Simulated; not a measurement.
# Which axis? Three views of GaBO₃

GaBO₃ in the trigonal space group R3̄c; a = 4.626 Å and c = 14.425 Å. Cell and atoms were relaxed with PBE.

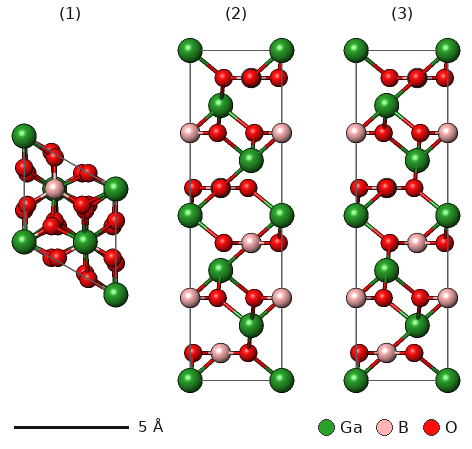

## Exercises

1. Which panel looks down c?

## Answers

1. Panel (1). Down c the outline of a hexagonal cell is a rhombus with angles of 60° and 120°, 4.63 Å on a side. The other two show rectangles of 4.01 by 14.43 Å, since a and b make an angle of 120° and so one of them is seen foreshortened.

Atoms that lie behind one another merge in such a view: the 50 balls drawn show at 30 places down a, 30 places down b and 28 places down c.

Whether GaBO₃ takes this structure at room conditions isn't tested here.

Run time: 68 s on 1 thread of Arm Neoverse V2, shared host (cell relaxation, PBE, GaBO3, 10 atoms, k-mesh 7×7×7, cutoff 420 eV).
